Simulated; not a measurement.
Geometry relaxation, with input and output: Zn16CuO16 (charge +1) (part 1 of 3)

Zn16CuO16 (defect cell, 33 atoms in the cell, total charge +1), computed with DFT PBE, scalar-relativistic, plane waves, PAW, spin-polarised.

The structure derives from a Materials Project entry. It belongs to a series of runs on one base structure; here: Cu interstitial, charge +1, atoms relaxed at the host's cell, started again with a moment of 2 μB.

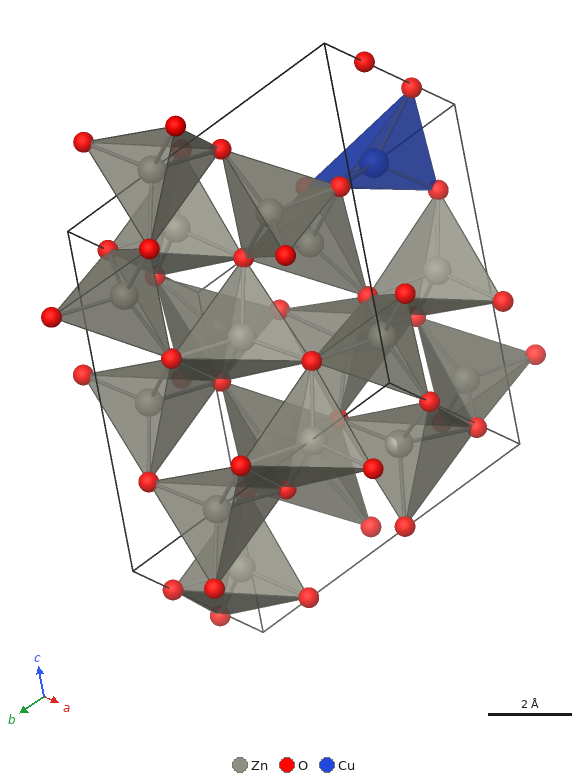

The input geometry (polyhedral view of the cell of the calculation, seen at an oblique angle; polyhedra are completed across the faces of the cell). An atom can appear more than once, as a periodic image.

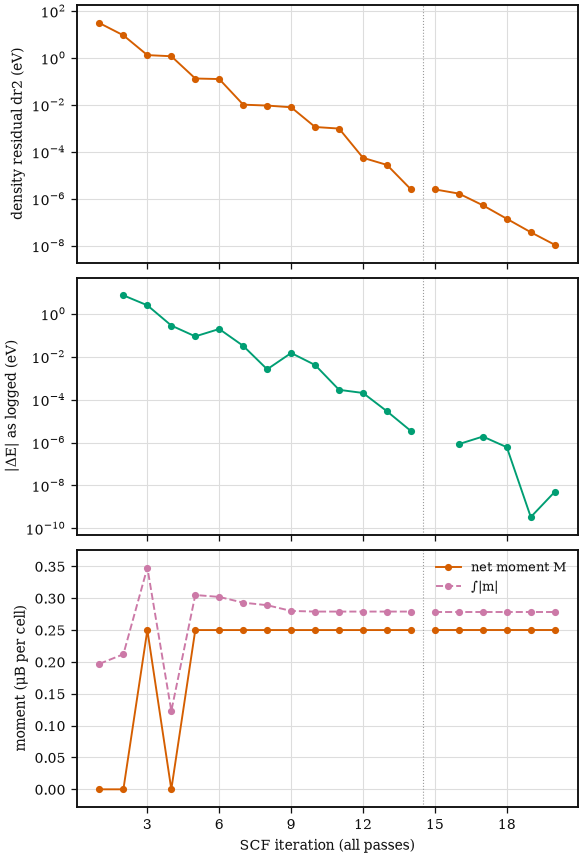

Convergence of the self-consistent field: density residual dr2, size of the energy change and magnetic moment against the SCF iteration. The dotted lines part the SCF passes of the relaxation: geometry steps, rejected trials and re-solves on a re-selected basis. The passes take 14 and 6 iterations. The net moment goes from 0.0 to 0.2 μB per cell.

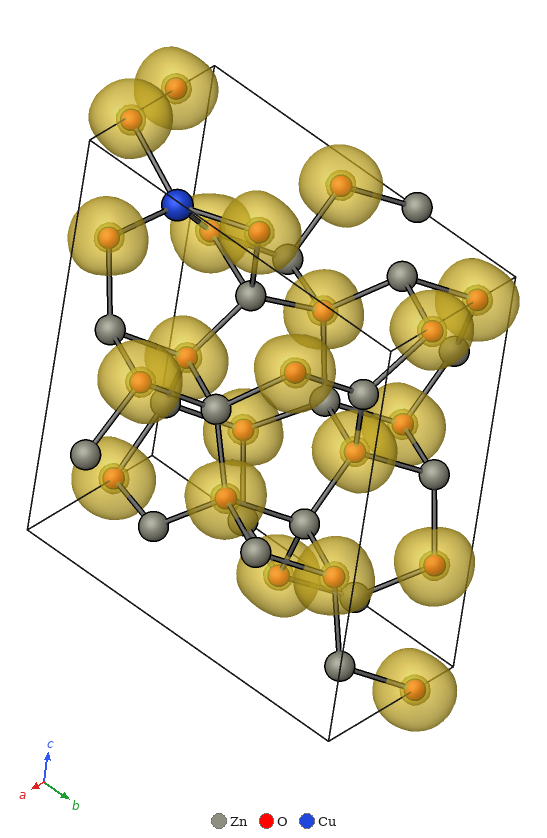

Isosurface of the electron localisation function at 0.65 (yellow), seen slightly off an axis. Core shells and regions of very low density are left out. Sticks mark near contacts. The outline is the calculation cell. Profiles from the grid: Zn–O (1.93 Å): the ELF is about 0.25 at the midpoint; no shared pair; the contact is polar. Cu–O (2.14 Å): the ELF is about 0.15 at the midpoint; no shared pair; the contact is polar. In a PAW calculation such maps are meaningful between the atoms, not at the nuclei.

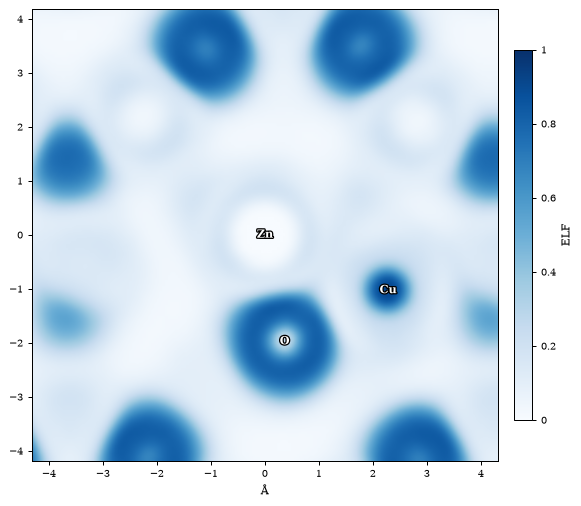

Electron localisation function on the (010) plane of the calculation cell. Cu–O (2.14 Å): the ELF is about 0.15 at the midpoint (a polar contact without a shared pair, in a metal). Zn–O (2.01 Å): the ELF is about 0.25 at the midpoint; no shared pair; the contact is polar. The strong features right at Cu lie inside the PAW spheres (semicore, d or f shells) and say nothing about bonding.

The input that produced these results follows, with the program's output.

Input file:
```yaml
crystal:
  lattice:
    - [-5.6084659105, -5.6084659105, 0.0]
    - [-5.6084659105, 5.6084659105, 0.0]
    - [5.6084659105, 0.0, -6.5582403638]
  atoms:
    - { symbol: Zn, position: [0.4513033582, 0.6395117986, 0.2573615323] }
    - { symbol: Zn, position: [0.1999589891, 0.3786891092, 0.7466820921] }
    - { symbol: Zn, position: [0.9401928867, 0.1180004817, 0.2451758041] }
    - { symbol: Zn, position: [0.678920171, 0.8302171114, 0.7363328046] }
    - { symbol: Zn, position: [0.8049829174, 0.6271753224, 0.2451758041] }
    - { symbol: Zn, position: [0.5574126336, 0.4061156931, 0.7363328046] }
    - { symbol: Zn, position: [0.3060581741, 0.1178497338, 0.2573615323] }
    - { symbol: Zn, position: [0.0467231029, 0.8679929829, 0.7466820921] }
    - { symbol: Zn, position: [0.2354882014, 0.5689418259, 0.4926384677] }
    - { symbol: Zn, position: [0.0447828886, 0.3175873664, 0.0136671954] }
    - { symbol: Zn, position: [0.7569995183, 0.0700170826, 0.5048241959] }
    - { symbol: Zn, position: [0.4963108908, 0.8282768971, 0.0033179079] }
    - { symbol: Zn, position: [0.2478246776, 0.9348071133, 0.5048241959] }
    - { symbol: Zn, position: [0.0070070171, 0.6750410109, 0.0033179079] }
    - { symbol: Zn, position: [0.7571502662, 0.4236966418, 0.4926384677] }
    - { symbol: Zn, position: [0.4688843069, 0.196079829, 0.0136671954] }
    - { symbol: O, position: [0.1286230296, 0.3032073535, 0.2547915165] }
    - { symbol: O, position: [0.8696333111, 0.059172702, 0.756716328] }
    - { symbol: O, position: [0.6284641558, 0.8128523289, 0.2492178426] }
    - { symbol: O, position: [0.3747382119, 0.5680008057, 0.7502027135] }
    - { symbol: O, position: [0.1207536868, 0.9363655136, 0.2492178426] }
    - { symbol: O, position: [0.8754645016, 0.6822019077, 0.7502027135] }
    - { symbol: O, position: [0.6261684869, 0.451584163, 0.2547915165] }
    - { symbol: O, position: [0.3870830169, 0.197543626, 0.756716328] }
    - { symbol: O, position: [0.0621476711, 0.7542463132, 0.5007821574] }
    - { symbol: O, position: [0.815827298, 0.4879169831, -0.006716328] }
    - { symbol: O, position: [0.5717926465, 0.2488315131, 0.4952084835] }
    - { symbol: O, position: [0.3069991943, -0.0004645016, -0.0002027135] }
    - { symbol: O, position: [0.423415837, 0.7463769704, 0.4952084835] }
    - { symbol: O, position: [0.1927980923, 0.5002617881, -0.0002027135] }
    - { symbol: O, position: [0.9386344864, 0.2465358442, 0.5007821574] }
    - { symbol: O, position: [0.677456374, 0.0053666889, -0.006716328] }
    - { symbol: Cu, position: [0.6875, 0.1875, 0.875], spin: 2.0 }
  host:
    lattice:
      - [5.6084659105, 0.0, 0.0]
      - [0.0, 5.6084659105, 0.0]
      - [0.0, 0.0, 3.2791201819]
    atoms:
      - { symbol: Zn, position: [0.1816771471, 0.1816771471, 0.5] }
      - { symbol: Zn, position: [0.8183228529, 0.8183228529, 0.5] }
      - { symbol: Zn, position: [0.6816771471, 0.3183228529, 0.0] }
      - { symbol: Zn, position: [0.3183228529, 0.6816771471, 0.0] }
      - { symbol: O, position: [0.8184281455, 0.1815718545, 0.5] }
      - { symbol: O, position: [0.1815718545, 0.8184281455, 0.5] }
      - { symbol: O, position: [0.6815718545, 0.6815718545, 0.0] }
      - { symbol: O, position: [0.3184281455, 0.3184281455, 0.0] }
total_charge: 1
basis:
  ecutwfc: 420
  xc_grid: 2
kpoints:
  mp_grid: { grid: [2, 2, 2], shift: [0.0, 0.0, 0.0] }
hamiltonian:
  xc: pbe
scf:
  occupations: { method: gaussian, width: 0.01 }
output:
  forces: true
  stress: false
  eigenvalues: true
  populations: true
  charged_corrections:
    defect_position: [0.6875, 0.1875, 0.875]
    epsilon: [[10.5734, 0.0, 0.0], [0.0, 10.5734, 0.0], [0.0, 0.0, 9.4013]]
  write_density: true
  write_potential: true
  elf: true
  volumetric_format: npy
magnetization:
  spin_polarized: true
relax:
  adjacent_minimum: "off"
  f_tol: 0.025
  max_steps: 45
```

Launched with:
```bash
dft run input.yaml --threads 4 --pin off --max-ram 10240MiB --backend cpu --events-out ev --progress --plain --runs-dir out
```

What the program printed:
```
Engine: dft, x86_64-unknown-linux-gnu
Pseudopotentials: kind: paw
Pseudopotential: Zn, paw, valence charge 12, recommended cutoff 420 eV (normal), Zn.paw
Pseudopotential: O, paw, valence charge 6, recommended cutoff 420 eV (normal), O.paw
Pseudopotential: Cu, paw, valence charge 19, recommended cutoff 420 eV (normal), Cu.paw
Functional definition: PBE
  parameter kappa = 0.804
  parameter beta = 0.06672455060314922
  exchange = pbe_x(kappa = kappa, mu = beta*pi^2/3)
  correlation = pbe_c(beta = beta)
Crystal: 33 atoms, lattice volume = 412.577 Å³
Basis set: ecut = 420 eV, 8089 PW (Γ), exchange–correlation on 108×108×120 points (8 copies of the dense FFT grid, shifted against one another)
Bands: 187, of which v1, the nominal top of the filled ones, is band 153 counted from 1 (152 counted from 0)
Symmetry: 4 space group operations
Space group: I-4 (ITA 82), of the structure as read, at distance tolerance 7.4e-5 Å
Magnetic group: BNS 82.39 (UNI 699), of the structure as read, at distance tolerance 7.4e-5 Å
k-points: 4 of 8
Non-local potential: Zn, projectors of the file, l = 0: 2, l = 1: 2, l = 2: 3, l = 3: 1
Non-local potential: O, projectors of the file, l = 0: 2, l = 1: 2, l = 2: 1
Non-local potential: Cu, projectors of the file, l = 0: 3, l = 1: 2, l = 2: 3, l = 3: 1
PAW form: soft (Blöchl's): semilocal exchange-correlation on the pseudo side does not see the compensation charge
PAW one-centre angular grid: Zn, 590 points (default); XC on 64 Gauss nodes
PAW one-centre angular grid: O, 110 points (default); XC on 64 Gauss nodes
PAW one-centre angular grid: Cu, 590 points (default); XC on 64 Gauss nodes
Initial density: superposition of atomic densities (chi_scale 0.1, normalization cell, long waves kept (reshape's long-wave potential 0.12 eV rms))
Starting moments: Σ|m| = 2 μB on 1 of 33 sites
Initial wavefunctions: pseudopotential atomic-orbital guess
Functional: x = pbe(κ = 0.804, μ = 0.2195149727645171), c = pbe(β = 0.06672455060314922)
SCF iter   1: F=—  HF=-68829.801809 eV  |F-HF|=—  |Δ(HF+E_count)|=         —  Δρ=8.31e-2 (↑6.07e-2 ↓8.31e-2)  dr2=3.08e1  dr2_m=8.03e0  M=0.000 μB ∫|m|=0.197 μB  β_m=0.30  ethr=3.10e-3  ⟨swp⟩=6.0  Hψ=5529  notcnv=0  defer=6
preconditioner: auto → Resta (q_TF=auto, 2.596 Å⁻¹)  ε∞=6.4  [insulator: Δε(μ)=0.957 eV  Ē_g=13.621 eV  σ=0.010 eV  W_gap=1.00  n_scr=128 (ndim 8)  ℏωp=31.6 eV  f_vac=0.010  D(μ)=0.00/eV (n_scr^D=0)  ε∞_Penn≈6.4]
spin=Collinear: Resta preconditioning applied to the charge; magnetization (m = ρ↑ − ρ↓) channel mixes plain (no charge-response kernel on spin).
SCF iter   2: F=—  HF=-68822.538096 eV  |F-HF|=—  |Δ(HF+E_count)|=    7.26e0  Δρ=4.52e-2 (↑4.07e-2 ↓4.52e-2)  dr2=9.27e0  dr2_m=3.87e0  M=0.000 μB ∫|m|=0.212 μB  β_m=0.30  ethr=3.10e-3  ⟨swp⟩=2.1  Hψ=2997  notcnv=0  defer=220
SCF iter   3: F=—  HF=-68820.051046 eV  |F-HF|=—  |Δ(HF+E_count)|=    2.49e0  Δρ=2.48e-2 (↑2.48e-2 ↓1.61e-2)  dr2=1.33e0  dr2_m=1.28e0  M=0.250 μB ∫|m|=0.348 μB  β_m=0.30  ethr=3.03e-3  ⟨swp⟩=2.2  Hψ=2479  notcnv=0  defer=220
SCF iter   4: F=—  HF=-68819.767444 eV  |F-HF|=—  |Δ(HF+E_count)|=   2.84e-1  Δρ=2.72e-2 (↑1.03e-2 ↓2.72e-2)  dr2=1.19e0  dr2_m=1.27e0  M=0.000 μB ∫|m|=0.123 μB  β_m=0.30  ethr=4.36e-4  ⟨swp⟩=2.2  Hψ=2558  notcnv=0  defer=220
SCF iter   5: F=—  HF=-68819.678737 eV  |F-HF|=—  |Δ(HF+E_count)|=   8.87e-2  Δρ=1.02e-2 (↑1.02e-2 ↓8.52e-3)  dr2=1.34e-1  dr2_m=2.90e-1  M=0.250 μB ∫|m|=0.305 μB  β_m=0.30  ethr=3.90e-4  ⟨swp⟩=2.2  Hψ=3018  notcnv=0  defer=214
SCF iter   6: F=—  HF=-68819.874750 eV  |F-HF|=—  |Δ(HF+E_count)|=   1.96e-1  Δρ=8.79e-3 (↑8.79e-3 ↓5.06e-3)  dr2=1.27e-1  dr2_m=1.45e-1  M=0.250 μB ∫|m|=0.302 μB  β_m=0.30  ethr=4.37e-5  ⟨swp⟩=2.2  Hψ=2570  notcnv=0  defer=214
SCF iter   7: F=—  HF=-68819.842785 eV  |F-HF|=—  |Δ(HF+E_count)|=   3.20e-2  Δρ=5.27e-3 (↑4.69e-3 ↓5.27e-3)  dr2=1.03e-2  dr2_m=8.93e-2  M=0.250 μB ∫|m|=0.293 μB  β_m=0.30  ethr=4.15e-5  ⟨swp⟩=2.1  Hψ=1943  notcnv=0  defer=214
Mixer restart at iter 7: flushing history
spin-set hold released at iteration 7 (site moments contracting): the magnetisation degrees of freedom join the quasi-Newton model from the next iteration; the mixer history was flushed
SCF iter   8: F=—  HF=-68819.845376 eV  |F-HF|=—  |Δ(HF+E_count)|=   2.59e-3  Δρ=4.10e-3 (↑3.37e-3 ↓4.10e-3)  dr2=9.42e-3  dr2_m=4.92e-2  M=0.250 μB ∫|m|=0.289 μB  β_m=0.65  ethr=3.38e-6  ⟨swp⟩=2.0  Hψ=2564  notcnv=0  defer=214
SCF iter   9: F=—  HF=-68819.860233 eV  |F-HF|=—  |Δ(HF+E_count)|=   1.49e-2  Δρ=1.08e-3 (↑1.08e-3 ↓9.25e-4)  dr2=7.97e-3  dr2_m=1.91e-4  M=0.250 μB ∫|m|=0.280 μB  β_m=0.54  ethr=3.08e-6  ⟨swp⟩=2.4  Hψ=2573  notcnv=0  defer=214
SCF iter  10: F=—  HF=-68819.856120 eV  |F-HF|=—  |Δ(HF+E_count)|=   4.11e-3  Δρ=3.88e-4 (↑2.49e-4 ↓3.88e-4)  dr2=1.15e-3  dr2_m=3.90e-5  M=0.250 μB ∫|m|=0.279 μB  β_m=0.65  ethr=2.60e-6  ⟨swp⟩=2.1  Hψ=2788  notcnv=0  defer=214
SCF iter  11: F=—  HF=-68819.856405 eV  |F-HF|=—  |Δ(HF+E_count)|=   2.86e-4  Δρ=3.51e-4 (↑2.93e-4 ↓3.51e-4)  dr2=9.86e-4  dr2_m=6.49e-6  M=0.250 μB ∫|m|=0.279 μB  β_m=0.65  ethr=3.77e-7  ⟨swp⟩=2.0  Hψ=2782  notcnv=0  defer=214
SCF iter  12: F=—  HF=-68819.856201 eV  |F-HF|=—  |Δ(HF+E_count)|=   2.04e-4  Δρ=7.22e-5 (↑7.22e-5 ↓5.54e-5)  dr2=5.59e-5  dr2_m=8.93e-7  M=0.250 μB ∫|m|=0.279 μB  β_m=0.79  ethr=3.22e-7  ⟨swp⟩=2.0  Hψ=2512  notcnv=0  defer=214
SCF iter  13: F=—  HF=-68819.856230 eV  |F-HF|=—  |Δ(HF+E_count)|=   2.85e-5  Δρ=4.40e-5 (↑4.40e-5 ↓4.28e-5)  dr2=2.78e-5  dr2_m=3.23e-8  M=0.250 μB ∫|m|=0.279 μB  β_m=0.77  ethr=1.83e-8  ⟨swp⟩=2.0  Hψ=2425  notcnv=0  defer=214
SCF iter  14: F=-68819.856236 eV  HF=-68819.856233 eV  |F-HF|=2.33e-6  |Δ(HF+E_count)|=   3.43e-6  Δρ=1.21e-5 (↑1.18e-5 ↓1.21e-5)  dr2=2.52e-6  dr2_m=6.03e-9  M=0.250 μB ∫|m|=0.279 μB  ethr=5.11e-9  ⟨swp⟩=15.5  Hψ=14871  notcnv=0
SCF 1 converged in 14 iterations: F = -68819.856236 eV  dr2 = 2.52e-6
  greatest PAW one-centre occupation: 1.000 electrons in one spin orbital (limit 2), on the Cu atom at site 32 (counted from 0), in its partial waves of l = 0
relax step   1: F+E_penalty+E_count = -68819.85623572 eV  Δ(F+E_penalty+E_count) = +0.000e0 eV  max|allowed force component| = 2.294e-2 eV/Å  Δτ_max = 0.0000 Å  (14 SCF iters, dr2 threshold 1.56e-5 eV, accepted)
Initial density: handed on by an earlier stage of this run
Starting moments: Σ|m| = 2 μB on 1 of 33 sites; this step starts from the density that it was given
Initial wavefunctions: those handed on with the density
iter 1 solved again at ethr=8.23e-10 eV; its pass at ethr=3.10e-3 eV (dr2=2.52e-6 eV) is discarded
```

Run time: the PBE relaxation behind this (33 atoms in its input) took 21 s of wall time on 4 threads of Intel Xeon 6975P-C (Granite Rapids), with a peak memory of 1.9 GiB. The machine was shared with other jobs. The program was a development build.
